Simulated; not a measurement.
# C: substituted relatives, part 3 of 4

Aim: put other elements on the sites of C (C → B), relax each crystal within the symmetry of the start, and see how size, gap and stability follow.

DFT r2SCAN, scalar-relativistic, plane waves, PAW. Earlier steps stand in the parts before.

**5. The relaxation (B)**

input.yaml

```yaml
crystal:
  lattice:
    - [2.9774331236, 0.0, 0.0]
    - [-1.4887165618, 2.5785327231, 0.0]
    - [0.0, 0.0, 18.8374353165]
  atoms:
    - { symbol: B, position: [0.6666666667, 0.3333333333, 1.0106334316] }
    - { symbol: B, position: [0.6666666667, 0.3333333333, 0.5214862057] }
    - { symbol: B, position: [0.6666666667, 0.3333333333, 0.7098471243] }
    - { symbol: B, position: [0.6666666667, 0.3333333333, 0.2206998984] }
    - { symbol: B, position: [0.0, 0.0, 0.615666665] }
    - { symbol: B, position: [0.3333333333, 0.6666666667, 0.2098471243] }
    - { symbol: B, position: [0.0, 0.0, 0.115666665] }
    - { symbol: B, position: [0.6666666667, 0.3333333333, 0.615666665] }
    - { symbol: B, position: [0.3333333333, 0.6666666667, 0.7206998984] }
    - { symbol: B, position: [0.3333333333, 0.6666666667, 0.115666665] }
    - { symbol: B, position: [0.3333333333, 0.6666666667, 0.5106334316] }
    - { symbol: B, position: [0.3333333333, 0.6666666667, 1.0214862057] }
basis:
  ecutwfc: 500
kpoints:
  mp_grid: { grid: [12, 12, 2] }
hamiltonian:
  xc: r2scan
scf:
  occupations: { method: gaussian, width: 0.1 }
output:
  forces: true
  stress: true
  eigenvalues: true
relax:
  adjacent_minimum: "off"
  f_tol: 0.01
  max_steps: 60
  cell: { stress_tol: 0.1 }
```

Launch:

```
$ dft run input.yaml --threads 2 --pin off --max-ram 5120MiB --backend cpu --events-out ev --progress --plain --runs-dir out
```

Log:

```text
Warning: RAYON_NUM_THREADS=2 ignored (pool sized by the plan → 2); use --threads N
Engine: dft, x86_64-unknown-linux-gnu
Pseudopotentials: kind: paw
Pseudopotential: B, paw, valence charge 3, recommended cutoff 500 eV (meta_gga), B.paw
Functional definition: r2SCAN
  parameter k0 = 0.174
  parameter k1 = 0.065
  parameter a1 = 4.9479
  exchange = r2scan_x(k0 = k0, k1 = k1, a1 = a1)
  correlation = r2scan_c
Crystal: 12 atoms, lattice volume = 144.623 Å³
Basis set: ecut = 500 eV, 3753 PW (Γ), exchange–correlation on 96×96×576 points (64 copies of the dense FFT grid, shifted against one another)
Bands: 30, of which v1, the nominal top of the filled ones, is band 18 counted from 1 (17 counted from 0)
Symmetry: 24 space group operations
Space group: P63/mmc (ITA 194), of the structure as read, at distance tolerance 5.2e-5 Å
k-points: 38 of 288
Non-local potential: B, projectors of the file, l = 0: 2, l = 1: 2, l = 2: 1
PAW form: soft (Blöchl's): semilocal exchange-correlation on the pseudo side does not see the compensation charge
PAW frozen core: B, regenerated for the run's functional (the file was generated under x = pbe(κ = 0.804, μ = 0.2195149727645171), c = pbe(β = 0.06672455060314922))
PAW one-centre angular grid: B, 302 points (default); XC on 160 Gauss nodes
Initial density: superposition of atomic densities (neutral atoms: chi_scale 0, normalization atom), corrected by the library's trained network
Initial wavefunctions: pseudopotential atomic-orbital guess
Functional: x = r2scan, c = r2scan; τ floored in thin density (d = 2e-4 eV/Å³)
SCF iter   1: F=—  HF=-1867.507569 eV  |F-HF|=—  |Δ(HF+E_count)|=         —  Δρ=7.00e-3  dr2=7.05e-2  dr2_τ=1.08e0  ethr=1.77e-3  ⟨swp⟩=9.6  Hψ=7076  notcnv=0  defer=47
preconditioner: auto → LDOS  [insulator: Δε(μ)=0.442 eV  Ē_g=9.955 eV  σ=0.100 eV  W_gap=0.58  n_scr=12 (ndim 8)  ℏωp=18.5 eV  f_vac=0.237  D(μ)=3.23/eV (n_scr^D=12)  ε∞_Penn≈4.5  β→1.0]
SCF iter   2: F=—  HF=-1867.746633 eV  |F-HF|=—  |Δ(HF+E_count)|=   2.39e-1  Δρ=2.09e-3  dr2=7.51e-3  dr2_τ=2.15e-4  ethr=1.96e-4  ⟨swp⟩=2.0  Hψ=2410  notcnv=0  defer=174
SCF iter   3: F=—  HF=-1867.746685 eV  |F-HF|=—  |Δ(HF+E_count)|=   5.21e-5  Δρ=8.65e-4  dr2=3.78e-3  dr2_τ=2.16e-5  ethr=2.09e-5  ⟨swp⟩=2.3  Hψ=1753  notcnv=0  defer=174
SCF iter   4: F=—  HF=-1867.746005 eV  |F-HF|=—  |Δ(HF+E_count)|=   6.80e-4  Δρ=3.00e-4  dr2=2.51e-4  dr2_τ=1.29e-6  ethr=1.05e-5  ⟨swp⟩=2.3  Hψ=1305  notcnv=0  defer=174
SCF iter   5: F=—  HF=-1867.745965 eV  |F-HF|=—  |Δ(HF+E_count)|=   4.01e-5  Δρ=7.73e-5  dr2=8.68e-6  dr2_τ=7.72e-8  ethr=6.97e-7  ⟨swp⟩=2.6  Hψ=1579  notcnv=0  defer=174
SCF iter   6: F=—  HF=-1867.745968 eV  |F-HF|=—  |Δ(HF+E_count)|=   2.80e-6  Δρ=1.34e-5  dr2=3.96e-7  dr2_τ=2.13e-9  ethr=2.41e-8  ⟨swp⟩=2.6  Hψ=1656  notcnv=0  defer=174
SCF iter   7: F=-1867.745968 eV  HF=-1867.745968 eV  |F-HF|=1.01e-9  |Δ(HF+E_count)|=   7.59e-8  Δρ=1.58e-6  dr2=3.25e-9  dr2_τ=2.48e-11  ethr=2.78e-10  ⟨swp⟩=15.0  Hψ=6887  notcnv=0
SCF 1 converged in 7 iterations: F = -1867.745968 eV  dr2 = 3.25e-9
relax step   1: F+E_penalty+E_count = -1867.74596773 eV  Δ(F+E_penalty+E_count) = +0.000e0 eV  max|allowed force component| = 1.019e-2 eV/Å  Δτ_max = 0.0000 Å  P = +0.023 GPa  Ω = 144.623 Å³  (7 SCF iters, dr2 threshold 1.00e-7 eV, accepted)
[... from here on, the SCF cycles and remarks between the steps are left out ...]
relax step   2: F+E_penalty+E_count = -1867.74619975 eV  Δ(F+E_penalty+E_count) = -2.320e-4 eV  max|allowed force component| = 8.832e-4 eV/Å  Δτ_max = 0.0063 Å  P = -0.006 GPa  Ω = 144.269 Å³  energy of the carried Pulay correction = +1.751e-5 eV  (6 SCF iters, dr2 threshold 6.49e-9 eV, accepted)
relax step   3: F+E_penalty+E_count = -1867.74854059 eV  Δ(F+E_penalty+E_count) = -2.341e-3 eV  max|allowed force component| = 4.194e-2 eV/Å  Δτ_max = 0.0573 Å  P = -0.189 GPa  Ω = 140.644 Å³  energy of the carried Pulay correction = +1.994e-4 eV  (7 SCF iters, dr2 threshold 2.54e-8 eV, accepted)
relax step   4: F+E_penalty+E_count = -1867.75339606 eV  Δ(F+E_penalty+E_count) = -4.855e-3 eV  max|allowed force component| = 7.172e-2 eV/Å  Δτ_max = 0.0668 Å  P = -0.220 GPa  Ω = 136.242 Å³  energy of the carried Pulay correction = +4.266e-4 eV  (7 SCF iters, dr2 threshold 2.54e-7 eV, accepted)
relax step   5: F+E_penalty+E_count = -1867.76429553 eV  Δ(F+E_penalty+E_count) = -1.090e-2 eV  max|allowed force component| = 2.085e-1 eV/Å  Δτ_max = 0.1034 Å  P = +0.472 GPa  Ω = 128.990 Å³  energy of the carried Pulay correction = +8.168e-4 eV  (7 SCF iters, dr2 threshold 3.21e-7 eV, accepted)
relax step   6: F+E_penalty+E_count = -1867.81158329 eV  Δ(F+E_penalty+E_count) = -4.729e-2 eV  max|allowed force component| = 5.428e-2 eV/Å  Δτ_max = 0.1401 Å  P = +0.108 GPa  Ω = 121.765 Å³  energy of the carried Pulay correction = +1.227e-3 eV  (6 SCF iters, dr2 threshold 1.20e-6 eV, accepted)
relax step   7: F+E_penalty+E_count = -1867.86782111 eV  Δ(F+E_penalty+E_count) = -5.624e-2 eV  max|allowed force component| = 1.835e-1 eV/Å  Δτ_max = 0.1267 Å  P = -1.635 GPa  Ω = 116.127 Å³  energy of the carried Pulay correction = +1.563e-3 eV  (7 SCF iters, dr2 threshold 1.20e-6 eV, accepted)
relax step   8: F+E_penalty+E_count = -1868.00061947 eV  Δ(F+E_penalty+E_count) = -1.328e-1 eV  max|allowed force component| = 2.955e-1 eV/Å  Δτ_max = 0.1812 Å  P = +3.084 GPa  Ω = 106.256 Å³  energy of the carried Pulay correction = +2.187e-3 eV  (7 SCF iters, dr2 threshold 1.20e-6 eV, accepted)
relax step   9: F+E_penalty+E_count = -1868.22048187 eV  Δ(F+E_penalty+E_count) = -2.199e-1 eV  max|allowed force component| = 5.172e-1 eV/Å  Δτ_max = 0.1939 Å  P = -0.329 GPa  Ω = 101.324 Å³  energy of the carried Pulay correction = +2.518e-3 eV  (7 SCF iters, dr2 threshold 1.20e-6 eV, accepted)
relax step  10: F+E_penalty+E_count = -1868.56272023 eV  Δ(F+E_penalty+E_count) = -3.422e-1 eV  max|allowed force component| = 7.409e-1 eV/Å  Δτ_max = 0.1920 Å  P = -2.153 GPa  Ω = 98.233 Å³  energy of the carried Pulay correction = +2.732e-3 eV  (7 SCF iters, dr2 threshold 1.20e-6 eV, accepted)
relax step  11: F+E_penalty+E_count = -1869.31629637 eV  Δ(F+E_penalty+E_count) = -7.536e-1 eV  max|allowed force component| = 2.171e0 eV/Å  Δτ_max = 0.1970 Å  P = +0.496 GPa  Ω = 91.579 Å³  energy of the carried Pulay correction = +3.212e-3 eV  (7 SCF iters, dr2 threshold 1.20e-6 eV, accepted)
relax step  12: F+E_penalty+E_count = -1870.06783185 eV  Δ(F+E_penalty+E_count) = -7.515e-1 eV  max|allowed force component| = 2.946e0 eV/Å  Δτ_max = 0.1934 Å  P = +5.387 GPa  Ω = 86.833 Å³  energy of the carried Pulay correction = +3.571e-3 eV  (7 SCF iters, dr2 threshold 1.20e-6 eV, accepted)
relax step  13: F+E_penalty+E_count = -1870.79040098 eV  Δ(F+E_penalty+E_count) = -7.226e-1 eV  max|allowed force component| = 4.007e0 eV/Å  Δτ_max = 0.1952 Å  P = +2.384 GPa  Ω = 88.146 Å³  energy of the carried Pulay correction = +3.470e-3 eV  (7 SCF iters, dr2 threshold 1.20e-6 eV, accepted)
relax step  14: F+E_penalty+E_count = -1871.83690507 eV  Δ(F+E_penalty+E_count) = -1.047e0 eV  max|allowed force component| = 2.531e0 eV/Å  Δτ_max = 0.1552 Å  P = -12.003 GPa  Ω = 94.357 Å³  energy of the carried Pulay correction = +3.009e-3 eV  (7 SCF iters, dr2 threshold 1.20e-6 eV, accepted)
relax step  15: F+E_penalty+E_count = -1873.87730331 eV  Δ(F+E_penalty+E_count) = -2.040e0 eV  max|allowed force component| = 1.525e0 eV/Å  Δτ_max = 0.2000 Å  P = -4.473 GPa  Ω = 87.195 Å³  energy of the carried Pulay correction = +3.543e-3 eV  (7 SCF iters, dr2 threshold 1.20e-6 eV, accepted)
relax step  16: F+E_penalty+E_count = -1874.34948238 eV  Δ(F+E_penalty+E_count) = -4.722e-1 eV  max|allowed force component| = 9.384e-1 eV/Å  Δτ_max = 0.1945 Å  P = +9.535 GPa  Ω = 82.980 Å³  energy of the carried Pulay correction = +3.873e-3 eV  (7 SCF iters, dr2 threshold 1.20e-6 eV, accepted)
relax step  17: F+E_penalty+E_count = -1874.45041402 eV  Δ(F+E_penalty+E_count) = -1.009e-1 eV  max|allowed force component| = 5.311e-1 eV/Å  Δτ_max = 0.0572 Å  P = -0.968 GPa  Ω = 85.948 Å³  energy of the carried Pulay correction = +3.640e-3 eV  (6 SCF iters, dr2 threshold 1.20e-6 eV, accepted)
relax step  18: F+E_penalty+E_count = -1874.47704250 eV  Δ(F+E_penalty+E_count) = -2.663e-2 eV  max|allowed force component| = 7.410e-2 eV/Å  Δτ_max = 0.0326 Å  P = +0.332 GPa  Ω = 85.803 Å³  energy of the carried Pulay correction = +3.651e-3 eV  (6 SCF iters, dr2 threshold 1.20e-6 eV, accepted)
relax step  19: F+E_penalty+E_count = -1874.47763415 eV  Δ(F+E_penalty+E_count) = -5.916e-4 eV  max|allowed force component| = 9.287e-3 eV/Å  Δτ_max = 0.0041 Å  P = +0.209 GPa  Ω = 85.873 Å³  energy of the carried Pulay correction = +3.645e-3 eV  (5 SCF iters, dr2 threshold 7.92e-7 eV, accepted)
relax step  20: F+E_penalty+E_count = -1874.47770406 eV  Δ(F+E_penalty+E_count) = -6.991e-5 eV  max|allowed force component| = 2.982e-3 eV/Å  Δτ_max = 0.0018 Å  P = -0.032 GPa  Ω = 85.962 Å³  energy of the carried Pulay correction = +3.638e-3 eV  (5 SCF iters, dr2 threshold 5.19e-7 eV, accepted)
relax step  21: F+E_penalty+E_count = -1874.47772144 eV  Δ(F+E_penalty+E_count) = -1.738e-5 eV  max|allowed force component| = 2.301e-4 eV/Å  Δτ_max = 0.0005 Å  P = +0.001 GPa  Ω = 85.953 Å³  energy of the carried Pulay correction = +3.639e-3 eV  (3 SCF iters, dr2 threshold 9.80e-8 eV, accepted)
relax step  22: F+E_penalty+E_count = -1874.47439527 eV  Δ(F+E_penalty+E_count) = +3.326e-3 eV  max|allowed force component| = 4.721e-4 eV/Å  Δτ_max = 0.0000 Å  P = +0.010 GPa  Ω = 85.953 Å³  stress off target by 1.05e-2 GPa  SCF on the basis re-selected at this cell (its energy is not comparable with the rows above)  (5 SCF iters)
basis re-selected at this cell: Δ(F+E_penalty+E_count) = +3.326e-3 eV, ΔP = +0.009 GPa vs the last step (what re-selecting the basis moved, of the pressure what is left beyond the Pulay correction that the steps carried, after the strain that the cell walked since its last selection, with what the two solves' SCF thresholds leave and, on support functions, any second-order correction that the steps lacked; it is no measure of the basis error at this ecutwfc). The dense FFT grid was sized anew with the basis: this SCF ran on 24×24×90 points, the steps before it on 24×24×144, so part of this shift can come from that change (see relax.cell in the input reference). This SCF's stress stands 1.05e-2 GPa from its target on what of the cell is left free (relax.cell.stress_tol is 1.00e-1 GPa) and its largest allowed force component is 4.72e-4 eV/Å (relax.f_tol is 1.00e-2 eV/Å): within both
SCF converged after 5 iterations
Free energy (F): -1874.474395 eV
Harris-Foulkes:  -1874.474395 eV  (|F-HF|=8.71e-11)
Internal energy: -1874.467053 eV  (E = F + TS)
E sigma→0 (E₀):  -1874.470724 eV
Entropy (-TS):   -0.007342 eV (-0.612 meV/atom)
Fermi energy:    9.720372 eV
--- Per-component energies (eV) ---
  E_band       = 94.806926
  E_kinetic    = 585.808960
  E_local      = -241.817171  (includes V_loc(G=0)·N_el)
  E_nonlocal   = 136.361641
  E_hartree    = 59.208756
  E_xc         = -375.888981
  E_vxc        = -493.997788  (∫ρ·V_xc dr)
  E_paw        = -960.587174  (= ΣΔE_a)
  E_vpaw       = -33.435600  (= ΣTr[D̂ρ^β])
  E_aug_tail   = -0.000020  (compensation charges beyond the density's cutoff)
  E_vtau       = 23.469397  (kinetic-family band-sum trace: ∫τ·v_τ [+ j·A + Jᵃ·Aᵃ] dr)
  E_ewald      = -1077.331758
  E_core_change = -0.221305  (= ΣΔE_core)
  E_smearing   = -0.007342  (= −TS)
  E_closure    = 0.000000  (closes the sum)
  Σ components = -1874.474395   (vs F -1874.474395, Δ=0.00e0)
--- Forces (eV/Å), atoms counted from 1 ---
  atom   1  B      0.00000000    -0.00000000     0.00047209
  atom   2  B      0.00000000     0.00000000    -0.00030360
  atom   3  B     -0.00000000     0.00000000     0.00030360
  atom   4  B     -0.00000000    -0.00000000    -0.00047209
  atom   5  B      0.00000000     0.00000000     0.00000000
  atom   6  B      0.00000000    -0.00000000     0.00030360
  atom   7  B     -0.00000000     0.00000000    -0.00000000
  atom   8  B     -0.00000000     0.00000000    -0.00000000
  atom   9  B     -0.00000000     0.00000000    -0.00047209
  atom  10  B     -0.00000000     0.00000000     0.00000000
  atom  11  B      0.00000000    -0.00000000     0.00047209
  atom  12  B      0.00000000    -0.00000000    -0.00030360
  max |Σ_I F_I| component: 9.37e-17 eV/Å
--- Stress (GPa, compression-positive) ---
        0.009107      -0.000000       0.000000
       -0.000000       0.009107      -0.000000
        0.000000      -0.000000       0.010514
  P = ⅓ Tr σ = 0.0096 GPa (0.096 kbar)
--- Band table (eV; the first three rows and the last of 38) ---
  k-point 0: bands = ["-7.2700", "-6.9661", "-5.2176", "-3.8200", "-2.4136", "0.9658", "1.1332", "4.6450", "7.7782", "7.7782", "8.0883", "8.0883", "9.4323", "9.4323", "9.9547", "10.2119", "10.2119", "13.4653", "13.6716", "13.6716", "13.8706", "14.7410", "14.7410", "15.9903", "15.9903", "16.0169", "16.0169", "16.1512", "16.9725", "17.2080"]
[... 3 lines left out ...]
--- Relaxed structure (21 steps of the walk, 21 accepted, 1 SCFs on fresh bases) ---
  F+E_penalty+E_count = -1874.47439527 eV   max|allowed force component| = 4.721e-4 eV/Å   (the final SCF, on the basis selected at the relaxed cell)
  cell:  # Å, volume = 85.9530 Å³
    - [2.9245872180740577, 0.0, 0.0]
    - [-1.4622936090370289, 2.532766826435394, 0.0]
    - [0.0, 0.0, 11.603828542223024]
  atoms:
    - { symbol: B, position: [0.6666666666666667, 0.3333333333333334, 0.8967219021395401] }
    - { symbol: B, position: [0.6666666666666667, 0.3333333333333334, 0.4755068725423119] }
    - { symbol: B, position: [0.6666666666666667, 0.3333333333333334, 0.7558264574576884] }
    - { symbol: B, position: [0.6666666666666667, 0.3333333333333334, 0.3346114278604603] }
    - { symbol: B, position: [-1.9986692372094617e-31, -3.9636891944889545e-31, 0.6156666650000001] }
    - { symbol: B, position: [0.3333333333333334, 0.6666666666666669, 0.2558264574576885] }
    - { symbol: B, position: [1.8490226078112138e-31, 3.8136278643846787e-31, 0.11566666500000002] }
    - { symbol: B, position: [0.6666666666666667, 0.3333333333333334, 0.6156666650000001] }
    - { symbol: B, position: [0.3333333333333334, 0.6666666666666669, 0.8346114278604602] }
    - { symbol: B, position: [0.3333333333333334, 0.6666666666666669, 0.11566666500000002] }
    - { symbol: B, position: [0.3333333333333334, 0.6666666666666669, 0.39672190213954] }
    - { symbol: B, position: [0.3333333333333334, 0.6666666666666669, 0.9755068725423116] }
```

It took 3 min on 2 threads of Intel Xeon Platinum 8488C (Sapphire Rapids), shared host; peak memory 0.88 GiB.

Step by step:

```
step  E - E(step 1) (eV/cell)  largest force component (eV/Å)  pressure (GPa)  volume (Å³)
   1                   0.0000                          0.0102            0.02       144.62
   2                  -0.0002                          0.0009           -0.01       144.27
   3                  -0.0026                          0.0419           -0.19       140.64
   4                  -0.0074                          0.0717           -0.22       136.24
   5                  -0.0183                          0.2085            0.47       128.99
   6                  -0.0656                          0.0543            0.11       121.77
   7                  -0.1219                          0.1835           -1.63       116.13
   8                  -0.2547                          0.2955            3.08       106.26
   9                  -0.4745                          0.5172           -0.33       101.32
  10                  -0.8168                          0.7409           -2.15        98.23
  11                  -1.5703                          2.1710            0.50        91.58
  12                  -2.3219                          2.9464            5.39        86.83
  13                  -3.0444                          4.0067            2.38        88.15
  14                  -4.0909                          2.5309          -12.00        94.36
  15                  -6.1313                          1.5254           -4.47        87.20
  16                  -6.6035                          0.9384            9.53        82.98
  17                  -6.7044                          0.5311           -0.97        85.95
  18                  -6.7311                          0.0741            0.33        85.80
  19                  -6.7317                          0.0093            0.21        85.87
  20                  -6.7317                          0.0030           -0.03        85.96
  21                  -6.7318                          0.0002            0.00        85.95
  22                  -6.7284                          0.0005            0.01        85.95
```

Step 1 is the start. Step 22 repeats the geometry before it on a plane-wave basis chosen anew for that cell, so its energy need not be comparable with the rows above.

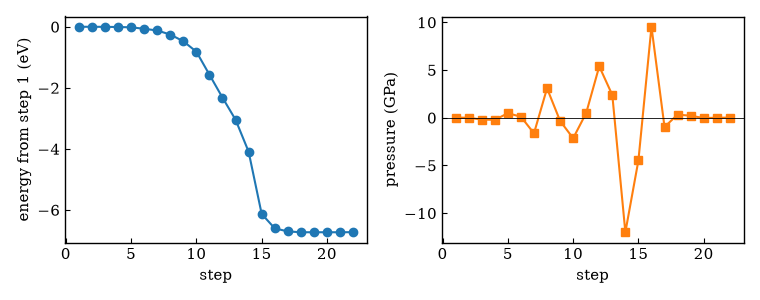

Energy and pressure along the relaxation.

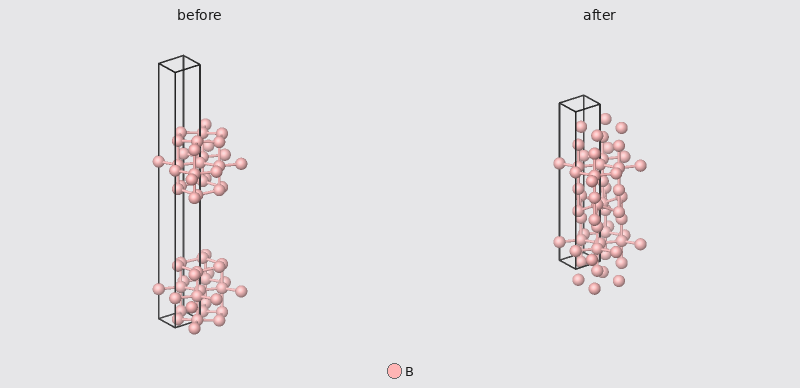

The structure before (left) and after (right) the relaxation, drawn at the same scale.

|  | before | after | change |
| --- | --- | --- | --- |
| a (Å) | 2.977 | 2.925 | -1.8 % |
| b (Å) | 2.977 | 2.925 | -1.8 % |
| c (Å) | 18.837 | 11.604 | -38.4 % |
| volume (Å³/atom) | 12.05 | 7.16 | -40.6 % |
| shortest distance (Å) | 1.719 | 1.626 | -5.4 % |
| space group (0.01 Å) | P6_3/mmc | P6_3/mmc | same |

Forces and stress were held to the start's 24 operations: a distortion of lower symmetry was not tested.

(Continued in part 4 of 4.)
